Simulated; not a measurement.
# Optical spectrum of NaH, level by level

Aim: to see which settings the spectrum of NaH depends on, and what each costs.

Program: an electronic-structure code. Level of theory: DFT, PBE, plane-wave PAW, default files, scalar-relativistic, independent-particle optical response without local fields. Results are calculated unless marked as measured.

In doubt: masses and optical values from hybrid runs of this build are listed as unsure, which bears on optical spectra.

### Step 1. Starting point

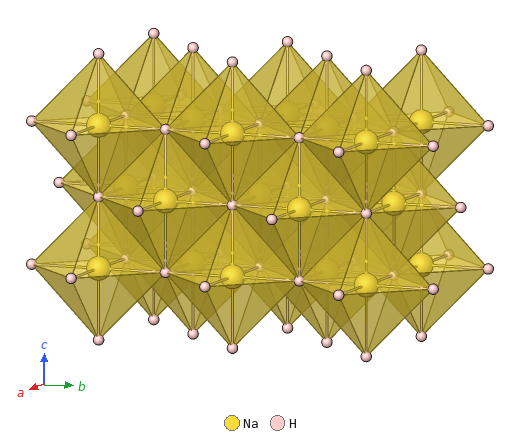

Start, viewed slightly off an axis; sodium yellow, hydrogen pink. 1×2×1 cells are drawn. This picture shows the conventional cell, with its axes. Some periodic images of atoms are drawn too.

### Step 2. Spectrum

The spectrum is a sum over vertical transitions between filled and empty bands at the fixed density, so many empty bands are needed.

input.yaml

```yaml
crystal:
  lattice:
    - [0.0, 2.44, 2.44]
    - [2.44, 0.0, 2.44]
    - [2.44, 2.44, 0.0]
  atoms:
    - { symbol: Na, position: [0.0, 0.0, 0.0] }
    - { symbol: H, position: [0.5, 0.5, 0.5] }
kpoints:
  mp_grid: { grid: [8, 8, 8] }
scf:
  occupations: { method: fixed }
hamiltonian:
  xc: pbe
  pseudopotentials: { kind: paw }
output:
  optics:
    e_range: [0, 20]
    de: 0.05
    sigma: 0.1
    nscf_kmesh: { grid: [10, 10, 10] }
    bands: { spectra_wanted_up_to: 20 }
```

Launch:

```sh
$ dft run input.yaml --threads 4 --pin off --max-ram 8192MiB --backend cpu --events-out ev --progress --plain --runs-dir out
```

Numbers of over 12 decimals in the logs are rounded to 6 here.

Output:

```text
[...]
Crystal: 2 atoms, lattice volume = 29.054 Å³
Basis set: ecut = 420 eV, 537 PW (Γ)
Bands: 9, of which v1, the nominal top of the filled ones, is band 5 counted from 1 (4 counted from 0)
[...]
Space group: Fm-3m (ITA 225), of the structure as read, at distance tolerance 3.1e-5 Å
k-points: 29 of 512
[...]
preconditioner: auto → none  [insulator: Δε(μ)=3.703 eV  Ē_g=10.924 eV  n_scr=8 (ndim 8)  ℏωp=9.7 eV  f_vac=0.000  ε∞_Penn≈1.8]
[...]
SCF 1 converged in 8 iterations: F = -1502.678791 eV  dr2 = 5.49e-13
[...]
SCF converged after 8 iterations
Free energy (F): -1502.678791 eV
[...]
Fermi energy:    0.679020 eV
[...]
(head of the table of spectra)
# eps_inf(xx yy zz) = 3.169380 3.169380 3.169380
# eps_inf_bands = all
# eps_inf_summed_bands(xx yy zz) = 3.136585 3.136585 3.136585
# eps_inf_completed(xx yy zz) = 3.169380 3.169380 3.169380
# k_sum = mesh_cells
# eps2_relative_error = 0.0013
# eps_inf_relative_error = 0.0039
# f_sum_n_eff(xx yy zz) = 3.769386 3.769386 3.769386 of n_electrons = 10.000000
# f_sum_n_eff_momentum_only(xx yy zz) = 2.630652 2.630652 2.630652
# n_bands = 19
# n_bands_set_by = photon_energy
# valid_up_to_ev = 30.721057
# evaluated_top_ev = 86.950000
# all_electron_strengths = true
# band_completion = completed
# lanczos_steps = 5
# wanted_up_to_ev = 20.000000
# change_inside_cells = 0.0002 (estimated)
```

Run time: 3.9 s. Hardware: 4 threads of Arm Neoverse N1, shared host; peak memory 0.53 GiB; 13 s of CPU time.

Numbers from this step:

| Property | Result |
| --- | --- |
| electronic dielectric constant ε∞, mean over x, y and z (by symmetry where fewer were run) | 3.169 |
| absorption onset, first axis (α over 10⁴ cm⁻¹, or the direct gap if that lies higher) | 4.557 eV |
| main peak of Im epsilon, first axis | 5.347 eV |
| centre of weight of the strongest loss peak in the window | 10.63 eV |
| least direct gap on the mesh | 4.557 eV |
| bands summed | 19 |
| spectra valid up to | 30.72 eV |
| program's estimate of the k-sum error in Im epsilon | 0.13 % |
| electrons in the f-sum | 3.769 |

The Im ε, any direction has structure finer than the step of the table below, so its rows give means over 1 eV, whole bins alone (the curve runs from 0 to 20 eV). Peaks (eV: height): 5.3: 13.1.

The Im ε, any direction by photon energy; means over each step:

```csv
photon energy (eV),"Im ε, any direction"
3,0
4,0.0177
5,8.30
6,5.29
7,2.16
8,1.11
9,0.795
10,0.582
11,0.464
12,0.325
13,0.252
14,0.214
15,0.157
16,0.0835
17,0.0962
18,0.0532
19,0.0526
```

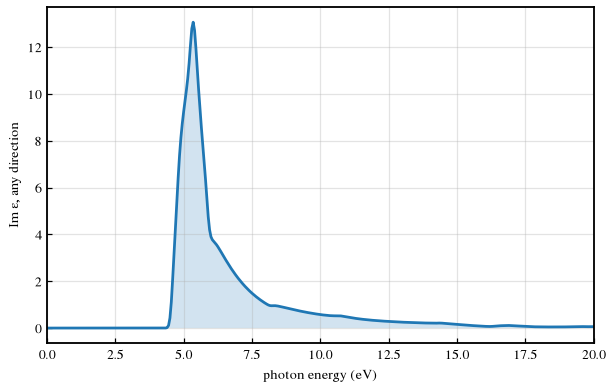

Im ε, any direction, plotted against photon energy.

### Step 3. Base functional on a coarse mesh, 8×8×8

To tell the functional's effect from that of the sum over k, the base functional is repeated as a sum at the points of a coarse mesh.

input.yaml, the sections that differ from step 2:

```yaml
kpoints:
  mp_grid: { grid: [6, 6, 6] }
scf:
  occupations: { method: fixed }
  n_extra_bands: 12
output:
  optics:
    e_range: [0, 12]
    de: 0.05
    sigma: 0.2
    nscf_kmesh: { grid: [8, 8, 8] }
    kdotp_interpolation: "off"
    bands: scf
# crystal, hamiltonian: as in step 2
```

Output:

```text
[...]
Crystal: 2 atoms, lattice volume = 29.054 Å³
Basis set: ecut = 420 eV, 537 PW (Γ)
Bands: 17, of which v1, the nominal top of the filled ones, is band 5 counted from 1 (4 counted from 0)
[...]
k-points: 16 of 216
[...]
SCF 1 converged in 8 iterations: F = -1502.678849 eV  dr2 = 1.84e-12
[...]
SCF converged after 8 iterations
Free energy (F): -1502.678849 eV
[...]
Fermi energy:    0.635219 eV
[...]
(head of the table of spectra)
# eps_inf(xx yy zz) = 3.133472 3.133472 3.133472
# eps_inf_bands = summed_by_request
# eps_inf_summed_bands(xx yy zz) = 3.133472 3.133472 3.133472
# k_sum = mesh_points (output.optics.kdotp_interpolation: off)
# eps_inf_relative_error = 0.0013
# f_sum_n_eff(xx yy zz) = 3.515670 3.515670 3.515670 of n_electrons = 10.000000
# f_sum_n_eff_momentum_only(xx yy zz) = 2.537950 2.537950 2.537950
# n_bands = 17
# valid_up_to_ev = 26.145577
# evaluated_top_ev = 83.250000
# all_electron_strengths = true
```

Run time: 1.3 s. Hardware: 4 threads; peak memory 0.24 GiB; 3.2 s of CPU time.

This step gave:

```
electronic dielectric constant ε∞, mean over x, y and z (by symmetry where fewer were run) : 3.133
bands summed                                                                               : 17
spectra valid up to                                                                        : 26.15 eV
electrons in the f-sum                                                                     : 3.516
```

The sum runs over mesh points 0.28 Å⁻¹ apart with no interpolation, so peaks are partly noise of the mesh and static values carry its error.

The runs together. Table of Im ε by photon energy; read off at these points:

| photon energy (eV) | base run | base functional on a coarse mesh, 8×8×8 |
| --- | --- | --- |
| 4.0 | 0 | 3.6e-4 |
| 5.4 | 12.7 | 14.6 |
| 6.0 | 3.90 | 2.95 |
| 6.3 | 3.39 | 5.98 |
| 8.0 | 1.05 | 0.496 |
| 10.0 | 0.575 | 0.377 |
| 12.0 | 0.323 | 0.407 |
| 14.0 | 0.211 | - |
| 16.0 | 0.0743 | - |
| 18.0 | 0.0508 | - |
| 20.0 | 0.0614 | - |

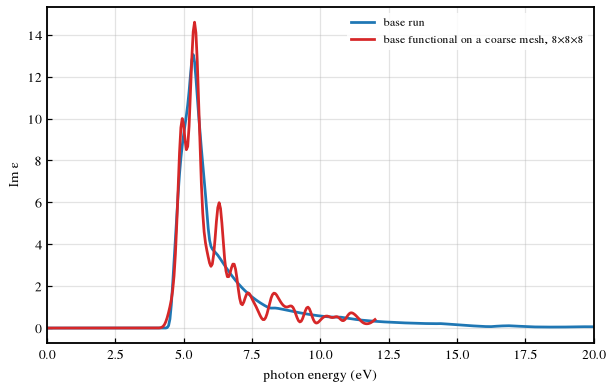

Im ε, plotted against photon energy.

ε∞ goes from 3.17 to 3.13 and the least direct gap stays at 4.56 eV, in 33 % of the base run's time. The lines are 0.2 eV wide here and 0.1 eV there, which moves peaks by itself. This run lacks the estimate for the higher bands; the summed bands alone gave 3.14 in the other.

### Step 4. Hybrid HSE06

A hybrid functional mixes in exact exchange, which opens the gap towards quasiparticle values at a higher cost.

This step: DFT, HSE06, plane-wave PAW, default files, scalar-relativistic, independent-particle optical response without local fields.

input.yaml: that of step 3 with these lines changed.

```diff
@@ -14,3 +14,3 @@
 hamiltonian:
-  xc: pbe
+  xc: hse06
   pseudopotentials: { kind: paw }
@@ -22,3 +22,2 @@
     nscf_kmesh: { grid: [8, 8, 8] }
-    kdotp_interpolation: "off"
     bands: scf
```

Output:

```text
[...]
Crystal: 2 atoms, lattice volume = 29.054 Å³
Basis set: ecut = 420 eV, 537 PW (Γ)
Bands: 17, of which v1, the nominal top of the filled ones, is band 5 counted from 1 (4 counted from 0)
[...]
k-points: 16 of 216
[...]
SCF 3 converged in 6 iterations: F = -1502.897986 eV  dr2 = 1.48e-13
[...]
Free energy (F): -1502.897986 eV
[...]
Fermi energy:    -0.102100 eV
[...]
(head of the table of spectra)
# eps_inf(xx yy zz) = 2.674178 2.674178 2.674178
# eps_inf_bands = summed_by_request
# eps_inf_summed_bands(xx yy zz) = 2.674178 2.674178 2.674178
# k_sum = mesh_points (a hybrid's exchange is known at the k-points alone)
# f_sum_n_eff(xx yy zz) = 3.854571 3.854571 3.854571 of n_electrons = 10.000000
# f_sum_n_eff_momentum_only(xx yy zz) = 2.235200 2.235200 2.235200
# n_bands = 17
# valid_up_to_ev = 23.485356
# evaluated_top_ev = 88.800000
# all_electron_strengths = true
```

Elapsed: 4.2 min, on 4 threads; peak memory 0.59 GiB; 16 min of CPU time.

Numbers from this step:

| Item | Value |
| --- | --- |
| electronic dielectric constant ε∞, mean over x, y and z (by symmetry where fewer were run) | 2.674 |
| least direct gap on the mesh | 5.676 eV |
| spectra valid up to | 23.49 eV |
| electrons in the f-sum | 3.855 |

The sum runs over mesh points 0.28 Å⁻¹ apart with no interpolation, so peaks are partly noise of the mesh and static values carry its error.

The Im ε has structure finer than the step of the table below, so its rows give means over 1 eV, whole bins alone (the curve runs from 0 to 12 eV). Peaks (eV: height): yardstick 5.4: 14.6, 6.3: 5.98; hybrid HSE06 6.5: 12.3, 7.5: 5.60.

The runs together. Table of Im ε by photon energy; means over each step:

```csv
photon energy (eV),yardstick,hybrid HSE06
3,0,0
4,0.118,0
5,8.41,0.0333
6,5.21,6.36
7,2.07,5.34
8,1.05,2.39
9,0.834,1.03
10,0.527,1.13
11,0.527,0.522
```

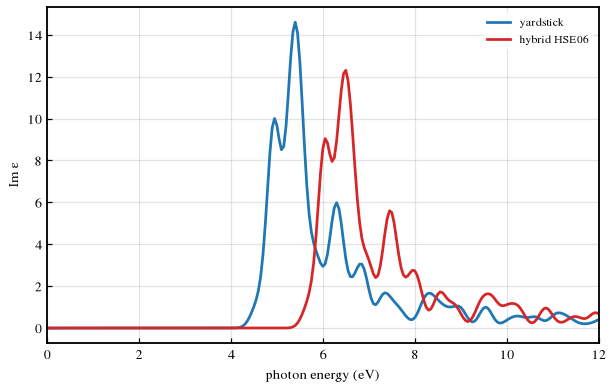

Im ε, plotted against photon energy.

Against “base functional on a coarse mesh, 8×8×8”: ε∞ goes from 3.13 to 2.67 and the least direct gap goes from 4.56 to 5.68 eV, at 196 times that run's time.

### Step 5. Functional LDA

Another local or semilocal functional on the same cell shows how much of the result is the choice of functional.

This step: DFT, LDA, plane-wave PAW, default files, scalar-relativistic, independent-particle optical response without local fields.

input.yaml

```yaml
crystal:
  lattice:
    - [0.0, 2.44, 2.44]
    - [2.44, 0.0, 2.44]
    - [2.44, 2.44, 0.0]
  atoms:
    - { symbol: Na, position: [0.0, 0.0, 0.0] }
    - { symbol: H, position: [0.5, 0.5, 0.5] }
kpoints:
  mp_grid: { grid: [8, 8, 8] }
scf:
  occupations: { method: fixed }
hamiltonian:
  xc: lda
  pseudopotentials: { kind: paw }
output:
  optics:
    e_range: [0, 20]
    de: 0.05
    sigma: 0.1
    nscf_kmesh: { grid: [10, 10, 10] }
    bands: { spectra_wanted_up_to: 20 }
```

Output:

```text
[...]
Crystal: 2 atoms, lattice volume = 29.054 Å³
Basis set: ecut = 420 eV, 537 PW (Γ)
Bands: 9, of which v1, the nominal top of the filled ones, is band 5 counted from 1 (4 counted from 0)
[...]
k-points: 29 of 512
[...]
SCF 1 converged in 7 iterations: F = -1482.657612 eV  dr2 = 1.37e-12
[...]
SCF converged after 7 iterations
Free energy (F): -1482.657612 eV
[...]
Fermi energy:    0.569168 eV
[...]
(head of the table of spectra)
# eps_inf(xx yy zz) = 3.460003 3.460003 3.460003
# eps_inf_bands = all
# eps_inf_summed_bands(xx yy zz) = 3.427333 3.427333 3.427333
# eps_inf_completed(xx yy zz) = 3.460003 3.460003 3.460003
# k_sum = mesh_cells
# eps2_relative_error = 0.0014
# eps_inf_relative_error = 0.0038
# f_sum_n_eff(xx yy zz) = 3.796641 3.796641 3.796641 of n_electrons = 10.000000
# f_sum_n_eff_momentum_only(xx yy zz) = 2.652322 2.652322 2.652322
# n_bands = 19
# n_bands_set_by = photon_energy
# valid_up_to_ev = 30.434053
# evaluated_top_ev = 86.150000
# all_electron_strengths = true
# band_completion = completed
# lanczos_steps = 5
# wanted_up_to_ev = 20.000000
# change_inside_cells = 0.0002 (estimated)
```

Elapsed: 3.8 s, on 4 threads; peak memory 0.54 GiB.

Numbers from this step:

* electronic dielectric constant ε∞, mean over x, y and z (by symmetry where fewer were run): 3.460
* absorption onset, first axis (α over 10⁴ cm⁻¹, or the direct gap if that lies higher): 4.266 eV
* main peak of Im epsilon, first axis: 5.033 eV
* centre of weight of the strongest loss peak in the window: 10.56 eV
* least direct gap on the mesh: 4.266 eV
* bands summed: 19
* spectra valid up to: 30.43 eV
* program's estimate of the k-sum error in Im epsilon: 0.14 %
* electrons in the f-sum: 3.797

The Im ε has structure finer than the step of the table below, so its rows give means over 2 eV, whole bins alone (the curve runs from 0 to 20 eV). Peaks (eV: height): base run 5.3: 13.1; functional LDA 5.0: 14.2.

The runs together. The Im ε by photon energy; means over each step:

```csv
photon energy (eV),base run,functional LDA
2,0,0
4,1.30,3.28
6,6.14,5.13
8,1.22,1.08
10,0.600,0.554
12,0.334,0.295
14,0.212,0.185
16,0.101,0.0891
18,0.0605,0.0517
```

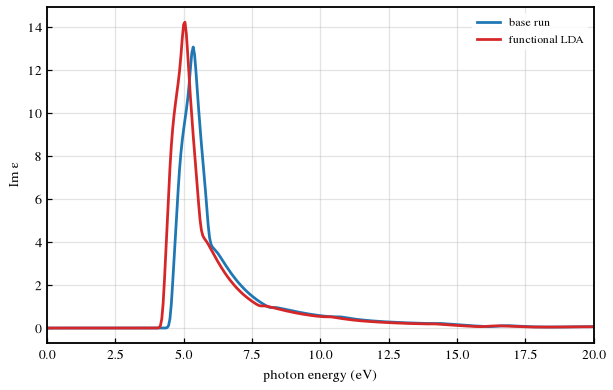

Im ε against photon energy.

ε∞ goes from 3.17 to 3.46, the least direct gap goes from 4.56 to 4.27 eV, the onset goes from 4.56 to 4.27 eV and the main peak goes from 5.35 to 5.03 eV, at about the same cost.

### Step 6. Functional r2SCAN

r2SCAN is a meta-GGA; through the kinetic-energy density it tends to open gaps somewhat over a GGA.

This step: DFT, r2SCAN, plane-wave PAW, default files, scalar-relativistic, independent-particle optical response without local fields.

input.yaml: that of step 5 with these lines changed.

```diff
@@ -13,3 +13,3 @@
 hamiltonian:
-  xc: lda
+  xc: r2scan
   pseudopotentials: { kind: paw }
```

Output:

```text
[...]
Crystal: 2 atoms, lattice volume = 29.054 Å³
Basis set: ecut = 500 eV, 725 PW (Γ), exchange–correlation on 108×108×108 points (64 copies of the dense FFT grid, shifted against one another)
Bands: 9, of which v1, the nominal top of the filled ones, is band 5 counted from 1 (4 counted from 0)
[...]
k-points: 29 of 512
[...]
SCF 1 converged in 7 iterations: F = -1505.130632 eV  dr2 = 9.58e-13
[...]
SCF converged after 7 iterations
Free energy (F): -1505.130632 eV
[...]
Fermi energy:    0.359866 eV
[...]
(head of the table of spectra)
# eps_inf(xx yy zz) = 2.844304 2.844304 2.844304
# eps_inf_bands = all
# eps_inf_summed_bands(xx yy zz) = 2.811349 2.811349 2.811349
# eps_inf_completed(xx yy zz) = 2.844304 2.844304 2.844304
# k_sum = mesh_cells
# eps2_relative_error = 0.0013
# eps_inf_relative_error = 0.0040
# f_sum_n_eff(xx yy zz) = 3.856175 3.856175 3.856175 of n_electrons = 10.000000
# f_sum_n_eff_momentum_only(xx yy zz) = 2.485417 2.485417 2.485417
# n_bands = 19
# n_bands_set_by = photon_energy
# valid_up_to_ev = 32.150200
# evaluated_top_ev = 91.250000
# all_electron_strengths = true
# band_completion = completed
# lanczos_steps = 5
# wanted_up_to_ev = 20.000000
# change_inside_cells = 0.0001 (estimated)
```

The job ended after 7.2 s (4 threads; peak memory 0.59 GiB).

Numbers from this step:

* electronic dielectric constant ε∞, mean over x, y and z (by symmetry where fewer were run): 2.844
* absorption onset, first axis (α over 10⁴ cm⁻¹, or the direct gap if that lies higher): 5.145 eV
* main peak of Im epsilon, first axis: 5.919 eV
* centre of weight of the strongest loss peak in the window: 11.21 eV
* least direct gap on the mesh: 5.145 eV
* spectra valid up to: 32.15 eV
* program's estimate of the k-sum error in Im epsilon: 0.13 %
* electrons in the f-sum: 3.856

The Im ε has structure finer than the step of the table below, so its rows give means over 1 eV, whole bins alone (the curve runs from 0 to 20 eV). Peaks (eV: height): base run 5.3: 13.1; functional r2SCAN 5.9: 11.6.

The runs together. Im ε against photon energy; means over each step:

```
photon energy (eV)  base run  functional r2SCAN
                 3         0                  0
                 4    0.0177                  0
                 5      8.30               1.72
                 6      5.29               8.67
                 7      2.16               2.97
                 8      1.11               1.59
                 9     0.795              0.907
                10     0.582              0.718
                11     0.464              0.587
                12     0.325              0.461
                13     0.252              0.326
                14     0.214              0.256
                15     0.157              0.212
                16    0.0835              0.152
                17    0.0962             0.0837
                18    0.0532             0.0941
                19    0.0526             0.0529
```

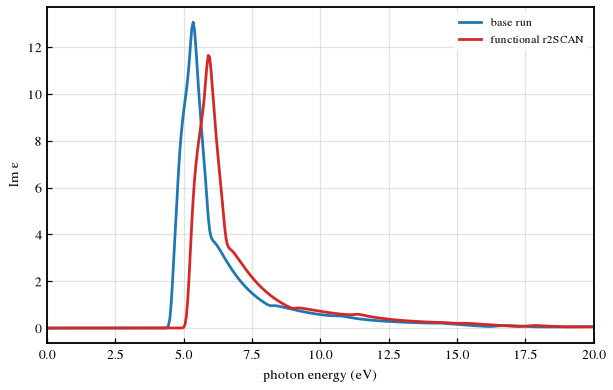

Im ε, plotted against photon energy.

ε∞ goes from 3.17 to 2.84, the least direct gap goes from 4.56 to 5.14 eV, the onset goes from 4.56 to 5.14 eV and the main peak goes from 5.35 to 5.92 eV, at 1.8 times the base run's time.

### Step 7. Static response with local fields, r2SCAN

Perturbation theory gives the static response with local fields and the functional's kernel, and it needs no empty bands.

This step: DFT, r2SCAN, plane-wave PAW, default files, scalar-relativistic, static field response by perturbation theory with local fields.

input.yaml, the sections that differ from step 6:

```yaml
dielectric: {}
# crystal, kpoints, scf, hamiltonian: as in step 6
# output: removed
```

Output:

```text
[...]
Crystal: 2 atoms, lattice volume = 29.054 Å³
Basis set: ecut = 500 eV, 725 PW (Γ), exchange–correlation on 108×108×108 points (64 copies of the dense FFT grid, shifted against one another)
Bands: 9, of which v1, the nominal top of the filled ones, is band 5 counted from 1 (4 counted from 0)
[...]
k-points: 59 of 512 (irreducible under 8 space group operations, time reversal used)
[...]
SCF 1 converged in 6 iterations: F = -1505.130632 eV  dr2 = 7.51e-11
[...]
DFPT response loops at Γ: preconditioner auto → none (the input reference at scf.mixing.eps_inf says where Resta's filter doesn't serve); β = 0.50; Broyden in place of MSR1
SCF converged after 6 iterations
Free energy (F): -1505.130632 eV
[...]
Fermi energy:    0.359855 eV
[...]
ε∞ (high-frequency dielectric tensor):
[...]
```

Run time: 4.7 s. Hardware: 4 threads; peak memory 0.52 GiB; 17 s of CPU time.

Numbers from this step:

- electronic dielectric constant ε∞, mean over x, y and z (by symmetry where fewer were run): 2.865

ε∞ with local fields:

```
2.87 0.00 0.00
0.00 2.87 0.00
0.00 0.00 2.87
```

Diagonal elements. Born, by row:

```
atom  Z*xx (e)  Z*yy (e)  Z*zz (e)
 Na1     0.963     0.963     0.963
  H2    -0.963    -0.963    -0.963
```

The ε∞ with local fields is isotropic, 2.87.

### Step 8. The ladder

Missteps, static runs and runs along another axis are left out of this table.

Times are for 4 threads of Arm Neoverse N1, shared host. The series side by side:

| no. | run | electronic dielectric constant ε∞, mean over x, y and z (by symmetry where fewer were run) | least direct gap on the mesh (eV) | time | memory (GiB) |
| --- | --- | --- | --- | --- | --- |
| 1 | spectrum | 3.169 | 4.557 | 3.9 s | 0.53 |
| 2 | base functional on a coarse mesh, 8×8×8 (k not converged) | 3.133 | 4.557 | 1.3 s | 0.24 |
| 3 | hybrid HSE06 (k not converged) | 2.674 | 5.676 | 4.2 min | 0.59 |
| 4 | functional LDA | 3.460 | 4.266 | 3.8 s | 0.54 |
| 5 | functional r2SCAN | 2.844 | 5.145 | 7.2 s | 0.59 |

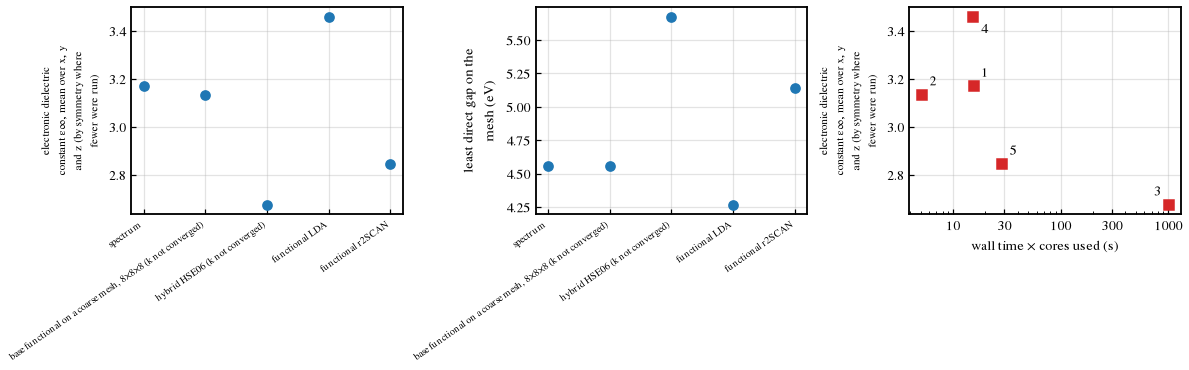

The series as plots; the last panel sets the first result against cost, with the runs numbered as in the table.

### Step 9. Summary of results

```json
{
  "electronic dielectric constant ε∞, mean over x, y and z (by symmetry where fewer were run) (independent particles)": "3.17",
  "absorption onset, first axis (α over 10⁴ cm⁻¹, or the direct gap if that lies higher)": "4.56 eV",
  "main peak of Im epsilon, first axis": "5.35 eV",
  "centre of weight of the strongest loss peak in the window, first axis": "10.6 eV",
  "electronic dielectric constant ε∞, mean over x, y and z (by symmetry where fewer were run) (static response with local fields, r2SCAN)": "2.87"
}
```

ε∞ moves most in “hybrid HSE06, against base functional on a coarse mesh, 8×8×8” (-15 %), “functional r2SCAN” (-10 %) and “functional LDA” (+9 %). Lines 0.1 eV wide carry a tail of absorption under the direct gap, past the threshold already at 4.45 eV. Across the runs of step 8 the electronic dielectric constant ε∞, mean over x, y and z (by symmetry where fewer were run) runs from 2.67 (hybrid HSE06 (k not converged)) to 3.46 (functional LDA), while the wall time spans a factor of 196. In the base spectrum excitons and phonon-assisted transitions are missing, and so are local fields; PBE gaps are as a rule too small, which pulls the onset down and ε∞ up. In the base run ε includes the program's bounded estimate of what the bands above those summed add.

[Logs are printed without paths, hosts, clocks, repeated set-up lines and the standing remarks that a program may print on its own settings, such as how far it seeks lower states.]

[Hosts, paths, dates, database ids (printed as entryN), source tags and the programs' standing remarks are cut or masked in the printed files.]
